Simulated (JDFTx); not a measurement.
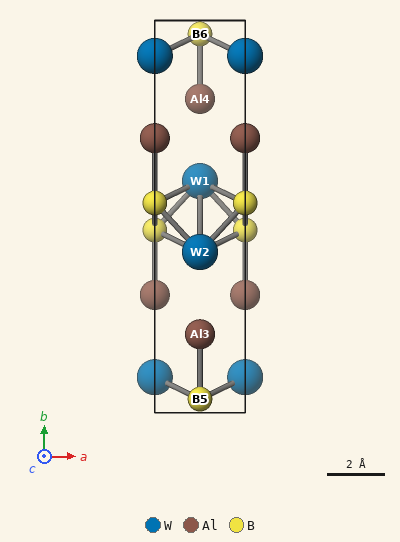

Figure 1. The structure as given in the input (ball-and-stick view of the cell 2 times as large as that of the calculation, set on its symmetry axes, along the c axis; atoms are numbered from 1 in the order of the input).

# AlWB: band-structure run

The run: band-structure run of AlWB (Cmcm, 6 atoms in the cell). Method and program: Kohn-Sham DFT of a periodic cell, PBE, spin-orbit coupling, PseudoDojo-FR-PBE-0.4-standard, no spin polarisation (JDFTx 1.7.0 (patched build)).

The structure derives from a Materials Project entry.

Output
```
*************** JDFTx 1.7.0 (patched build) ***************

Input parsed successfully to the following command list (including defaults):
[... the input with its defaults ...]

---------- Initializing the Grid ----------
R =
[      3.02919      3.02919            0  ]
[       -13.15        13.15            0  ]
[            0            0      5.86655  ]
unit cell volume = 467.377
G =
[    1.03711  -0.238904          0  ]
[    1.03711   0.238904         -0  ]
[         -0          0    1.07102  ]
Minimum fftbox size, Smin = [  108  108  48  ]
Chosen fftbox size, S = [  108  108  48  ]

---------- Initializing tighter grid for wavefunction operations ----------
R =
[      3.02919      3.02919            0  ]
[       -13.15        13.15            0  ]
[            0            0      5.86655  ]
unit cell volume = 467.377
G =
[    1.03711  -0.238904          0  ]
[    1.03711   0.238904         -0  ]
[         -0          0    1.07102  ]
Minimum fftbox size, Smin = [  76  76  36  ]
Chosen fftbox size, S = [  80  80  36  ]

---------- Exchange Correlation functional ----------
Initalized PBE GGA exchange.
Initalized PBE GGA correlation.

---------- Setting up pseudopotentials ----------
Width of ionic core gaussian charges (only for fluid interactions / plotting) set to 0

Reading pseudopotential file 'pseudo/W.upf':
  'W' pseudopotential, 'PBE' functional
  Generated using ONCVPSP code by D. R. Hamann
  14 valence electrons, 6 orbitals, 14 projectors, 1001 radial grid points, with lMax = 3
    5S    l: 0   occupation:  2.0   eigenvalue: -2.899149
    5P    l: 1   occupation:  4.0   eigenvalue: -1.486754
    5P    l: 1   occupation:  2.0   eigenvalue: -1.847599
    5D    l: 2   occupation:  2.4   eigenvalue: -0.154393
    5D    l: 2   occupation:  1.6   eigenvalue: -0.181151
    6S    l: 0   occupation:  2.0   eigenvalue: -0.210123
  Core radius for overlap checks: 2.00 bohrs.

Reading pseudopotential file 'pseudo/Al.upf':
  'Al' pseudopotential, 'PBE' functional
  Generated using ONCVPSP code by D. R. Hamann
  3 valence electrons, 3 orbitals, 10 projectors, 1001 radial grid points, with lMax = 2
    3S    l: 0   occupation:  2.0   eigenvalue: -0.284905
    3P    l: 1   occupation:  0.7   eigenvalue: -0.099465
    3P    l: 1   occupation:  0.3   eigenvalue: -0.100064
  Core radius for overlap checks: 1.74 bohrs.

Reading pseudopotential file 'pseudo/B.upf':
  'B' pseudopotential, 'PBE' functional
  Generated using ONCVPSP code by D. R. Hamann
  3 valence electrons, 3 orbitals, 6 projectors, 1001 radial grid points, with lMax = 1
    2S    l: 0   occupation:  2.0   eigenvalue: -0.347022
    2P    l: 1   occupation:  0.7   eigenvalue: -0.132506
    2P    l: 1   occupation:  0.3   eigenvalue: -0.132625
  Core radius for overlap checks: 1.18 bohrs.

Initialized 3 species with 6 total atoms.

Folded 50 k-points by 1x1x1 to 50 k-points.

---------- Setting up k-points, bands, fillings ----------
No reducable k-points.
Computing the number of bands and number of electrons
Calculating initial fillings.
nElectrons:  40.000000   nBands: 56   nStates: 50

----- Setting up reduced wavefunction bases (one per k-point) -----
average nbasis = 5230.920 , ideal nbasis = 5229.213

---------- Setting up ewald sum ----------
Optimum gaussian width for ewald sums = 2.296715 bohr.
Real space sum over 1331 unit cells with max indices [  5  5  5  ]
Reciprocal space sum over 4851 terms with max indices [  10  10  5  ]

---------- Allocating electronic variables ----------
Reading n from file 'run.n' ... done
Initializing wave functions:  linear combination of atomic orbitals

----------- Band structure minimization -------------
Minimization will be done independently for each quantum number.

---- Minimization of quantum number:     0  [ +0.0000000 +0.0000000 +0.0000000 ]  0.020000000 ----
BandDavidson: Iter:   0  Eband: +0.089356503871764
BandDavidson: Iter:   1  Eband: +0.079530062062113  dEband: -9.826442e-03
BandDavidson: Iter:   2  Eband: +0.077900531478256  dEband: -1.629531e-03
BandDavidson: Iter:   3  Eband: +0.077349060552145  dEband: -5.514709e-04
[... 1005 lines of inner loops ...]
BandDavidson: Iter:  14  Eband: +0.070913466544238  dEband: -1.156093e-06
BandDavidson: Iter:  15  Eband: +0.070912873019673  dEband: -5.935246e-07
BandDavidson: Converged (dEband<1.000000e-06)
	FillingsUpdate:  mu: +0.625349688  nElectrons: 40.000000
WARNING: these k-points are no uniform mesh, so that mu and the fillings of partly filled bands are only those of these points: take mu from the calculation that made the density or potential.

Dumping 'bands.eigStats' ...
	eMin: -2.106092 at state 0 ( [ +0.000000 +0.000000 +0.000000 ] spin 0 )
	HOMO: +0.624159 at state 23 ( [ -0.250000 +0.250000 +0.000000 ] spin 0 )
	mu  : +0.625350
	LUMO: +0.625528 at state 18 ( [ +0.000000 +0.000000 +0.400000 ] spin 0 )
	eMax: +0.862941 at state 42 ( [ +0.500000 +0.500000 +0.285714 ] spin 0 )
	HOMO-LUMO gap: +0.001369
	Optical gap  : +0.003109 at state 20 ( [ +0.000000 +0.000000 +0.200000 ] spin 0 )
Done!
```

This output came from the following input.

Input file
```
include AlBW.lattice
coords-type Lattice
include AlBW.ionpos

ion-species pseudo/W.upf
ion-species pseudo/Al.upf
ion-species pseudo/B.upf
elec-cutoff 38 304
elec-ex-corr gga-PBE
elec-smearing Fermi 0.0018374661
elec-n-bands 56
spintype spin-orbit
electronic-minimize nIterations 30 energyDiffThreshold 1e-06
davidson-band-ratio 1.3
forces-output-coords Cartesian
include path.kpoints
symmetries none
fix-electron-density run.$VAR

dump-name bands.$VAR
dump End Ecomponents EigStats BandEigs Kpoints Forces
```

File AlBW.lattice
```
lattice \
    3.0291938825     3.0291938825     0.0000000000 \
  -13.1500367677    13.1500367677     0.0000000000 \
    0.0000000000     0.0000000000     5.8665512914
```

File AlBW.ionpos
```
ion W      0.9095817500     0.0904182500     0.2500000000 1
ion W      0.0904182500     0.9095817500     0.7500000000 1
ion Al     0.3001384700     0.6998615300     0.7500000000 1
ion Al     0.6998615300     0.3001384700     0.2500000000 1
ion B      0.4654847100     0.5345152900     0.7500000000 1
ion B      0.5345152900     0.4654847100     0.2500000000 1
```

File path.kpoints
```
kpoint +0.0000000000 +0.0000000000 +0.0000000000 0.020000000000
kpoint +0.0526532014 +0.0526532014 +0.0000000000 0.020000000000
kpoint +0.1053064027 +0.1053064027 +0.0000000000 0.020000000000
kpoint +0.1579596041 +0.1579596041 +0.0000000000 0.020000000000
kpoint +0.2106128055 +0.2106128055 +0.0000000000 0.020000000000
kpoint +0.2632660068 +0.2632660068 +0.0000000000 0.020000000000
kpoint +0.0000000000 +0.5000000000 +0.0000000000 0.020000000000
kpoint +0.0000000000 +0.5000000000 +0.1000000000 0.020000000000
kpoint +0.0000000000 +0.5000000000 +0.2000000000 0.020000000000
kpoint +0.0000000000 +0.5000000000 +0.3000000000 0.020000000000
kpoint +0.0000000000 +0.5000000000 +0.4000000000 0.020000000000
kpoint +0.0000000000 +0.5000000000 +0.5000000000 0.020000000000
kpoint +0.2632660068 +0.2632660068 +0.5000000000 0.020000000000
kpoint +0.2106128055 +0.2106128055 +0.5000000000 0.020000000000
kpoint +0.1579596041 +0.1579596041 +0.5000000000 0.020000000000
kpoint +0.1053064027 +0.1053064027 +0.5000000000 0.020000000000
kpoint +0.0526532014 +0.0526532014 +0.5000000000 0.020000000000
kpoint +0.0000000000 +0.0000000000 +0.5000000000 0.020000000000
kpoint +0.0000000000 +0.0000000000 +0.4000000000 0.020000000000
kpoint +0.0000000000 +0.0000000000 +0.3000000000 0.020000000000
kpoint +0.0000000000 +0.0000000000 +0.2000000000 0.020000000000
kpoint +0.0000000000 +0.0000000000 +0.1000000000 0.020000000000
kpoint +0.0000000000 +0.0000000000 +0.0000000000 0.020000000000
kpoint -0.2500000000 +0.2500000000 +0.0000000000 0.020000000000
kpoint -0.5000000000 +0.5000000000 +0.0000000000 0.020000000000
kpoint -0.4526532014 +0.5473467986 +0.0000000000 0.020000000000
kpoint -0.4053064027 +0.5946935973 +0.0000000000 0.020000000000
kpoint -0.3579596041 +0.6420403959 +0.0000000000 0.020000000000
kpoint -0.3106128055 +0.6893871945 +0.0000000000 0.020000000000
kpoint -0.2632660068 +0.7367339932 +0.0000000000 0.020000000000
kpoint -0.2632660068 +0.7367339932 +0.1000000000 0.020000000000
kpoint -0.2632660068 +0.7367339932 +0.2000000000 0.020000000000
kpoint -0.2632660068 +0.7367339932 +0.3000000000 0.020000000000
kpoint -0.2632660068 +0.7367339932 +0.4000000000 0.020000000000
kpoint -0.2632660068 +0.7367339932 +0.5000000000 0.020000000000
kpoint -0.3106128055 +0.6893871945 +0.5000000000 0.020000000000
kpoint -0.3579596041 +0.6420403959 +0.5000000000 0.020000000000
kpoint -0.4053064027 +0.5946935973 +0.5000000000 0.020000000000
kpoint -0.4526532014 +0.5473467986 +0.5000000000 0.020000000000
kpoint -0.5000000000 +0.5000000000 +0.5000000000 0.020000000000
kpoint -0.5000000000 +0.5000000000 +0.4285714286 0.020000000000
kpoint -0.5000000000 +0.5000000000 +0.3571428571 0.020000000000
kpoint -0.5000000000 +0.5000000000 +0.2857142857 0.020000000000
kpoint -0.5000000000 +0.5000000000 +0.2142857143 0.020000000000
kpoint -0.5000000000 +0.5000000000 +0.1428571429 0.020000000000
kpoint -0.5000000000 +0.5000000000 +0.0714285714 0.020000000000
kpoint -0.5000000000 +0.5000000000 +0.0000000000 0.020000000000
kpoint +0.0000000000 +0.0000000000 +0.5000000000 0.020000000000
kpoint -0.2500000000 +0.2500000000 +0.5000000000 0.020000000000
kpoint -0.5000000000 +0.5000000000 +0.5000000000 0.020000000000
```

Launched with:
```bash
jdftx -c 1 -i bands.in -o bands.out
```

Key numbers

```csv
quantity,value
outcome,converged
space group (tolerance 0.01 Å),Cmcm (63)
electrons treated,40
Fermi energy of the self-consistent step,17.095 eV
gap on the band path,0.00 eV
hardware,"1 thread of AMD EPYC (Zen 3), 64 GiB of memory available, shared host"
wall time,12 min
peak memory,0.77 GiB
```

The settings depart from the standard set-up of this series, which can bear on the numbers. Points of doubt noted for this run: coarse mesh.
